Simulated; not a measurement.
# EuAl$_{2}$Si$_{2}$: what the fields show

Input

```
crystal:
  lattice:
    - [0.0, 0.0, -7.0132448582]
    - [4.1948074239, -7.2656195978, 0.0]
    - [-8.3896148579, 5.8e-09, 0.0]
  atoms:
    - { symbol: Eu, position: [0.0, 0.0, 0.5], spin: 7.34 }
    - { symbol: Eu, position: [0.0, 0.5, 0.5], spin: 7.34 }
    - { symbol: Eu, position: [0.0, 0.0, 1.0], spin: 7.34 }
    - { symbol: Eu, position: [0.0, 0.5, 1.0], spin: 7.34 }
    - { symbol: Al, position: [0.366221574, 0.1666666667, 0.3333333333] }
    - { symbol: Al, position: [0.366221574, 0.6666666667, 0.3333333333] }
    - { symbol: Al, position: [0.366221574, 0.1666666667, 0.8333333333] }
    - { symbol: Al, position: [0.366221574, 0.6666666667, 0.8333333333] }
    - { symbol: Al, position: [0.633778426, 0.3333333333, 0.1666666667] }
    - { symbol: Al, position: [0.633778426, 0.8333333333, 0.1666666667] }
    - { symbol: Al, position: [0.633778426, 0.3333333333, 0.6666666667] }
    - { symbol: Al, position: [0.633778426, 0.8333333333, 0.6666666667] }
    - { symbol: Si, position: [0.7348847463, 0.1666666667, 0.3333333333] }
    - { symbol: Si, position: [0.7348847463, 0.6666666667, 0.3333333333] }
    - { symbol: Si, position: [0.7348847463, 0.1666666667, 0.8333333333] }
    - { symbol: Si, position: [0.7348847463, 0.6666666667, 0.8333333333] }
    - { symbol: Si, position: [0.2651152537, 0.3333333333, 0.1666666667] }
    - { symbol: Si, position: [0.2651152537, 0.8333333333, 0.1666666667] }
    - { symbol: Si, position: [0.2651152537, 0.3333333333, 0.6666666667] }
    - { symbol: Si, position: [0.2651152537, 0.8333333333, 0.6666666667] }
basis:
  ecutwfc: 420
kpoints:
  mp_grid: { grid: [4, 3, 3] }
hamiltonian:
  xc: pbe
scf:
  occupations: { method: gaussian, width: 0.05 }
  lower_state_search: "off"
output:
  forces: true
  stress: true
  eigenvalues: true
  populations: true
  hubbard: { sites: [{ species: Eu, l: f }] }
  write_density: true
  write_potential: true
  elf: true
  volumetric_format: npy
magnetization:
  spin_polarized: true
```

Launched as:

```sh
dft run input.yaml --threads 8 --pin off --max-ram 14336MiB --backend cpu --events-out ev --progress --plain --runs-dir out
```

Space group P-3m1; no Hubbard U on the f states and no spin–orbit coupling; spin-polarised.

All numbers below come from DFT PBE, scalar-relativistic, plane waves, PAW.

The density is the valence pseudo-density of a PAW calculation; it isn't the true density close to the nuclei.

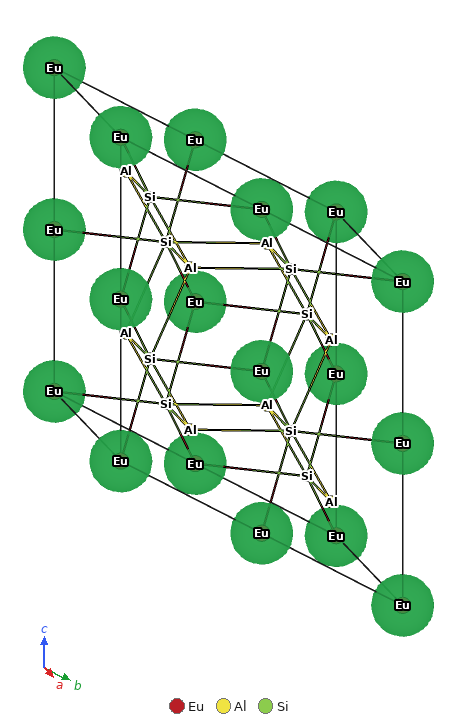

Figure 1. Isosurfaces of the spin density at +0.5 (green) and −0.5 e/Å³ (red), seen slightly off an axis. Sticks mark near contacts.

### Describe the spin distribution.

The spin density sits on Eu: +6.7 μB (×4) in one cell of 20 atoms: parallel moments (a ferromagnetic arrangement) in this solution. The cell of the calculation (20 atoms) carries 27.4 μB of net spin moment. Only one sign reaches the isovalue.

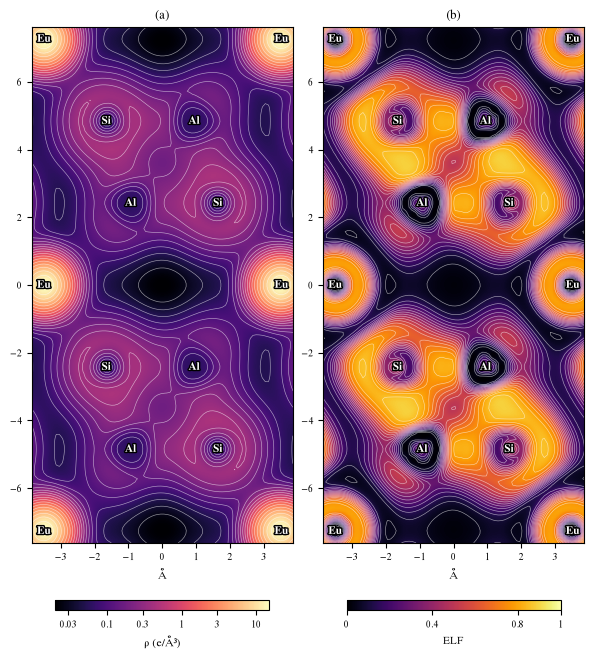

Figure 2. (a) valence pseudo-density; (b) ELF on the (011) plane of the calculation cell.

### What does the map show?

- The section cuts through Eu, Al and Si sites.
- Al–Si (2.52 Å): ρ is about 0.37 e/Å³ halfway; the ELF peaks at about 0.90 between the atoms.
- Eu–Si (3.05 Å): ρ is about 0.18 e/Å³ halfway; the ELF peaks at about 0.80 in the valence shell of Si, 1.0 Å from its nucleus, and drops to about 0.15 between the two atoms.
- Al–Si (2.59 Å): ρ is about 0.33 e/Å³ halfway; the ELF peaks at about 0.85 between the atoms.
- Between the atoms the lowest density in this plane is 0.02 e/Å³.
- The features right at Eu lie inside the PAW spheres, where the map follows smoothed inner orbitals and isn't to be read closely.

### Does the calculation make it a metal, or give it a gap?

It is metallic or semimetallic at this level of theory: no gap opens.

Timing: the PBE single point behind this (20 atoms in its input) took 15 s of wall time on 8 threads of Intel Xeon 6975P-C (Granite Rapids), with a peak memory of 2.5 GiB. The host was shared with other jobs. The program was a development build.
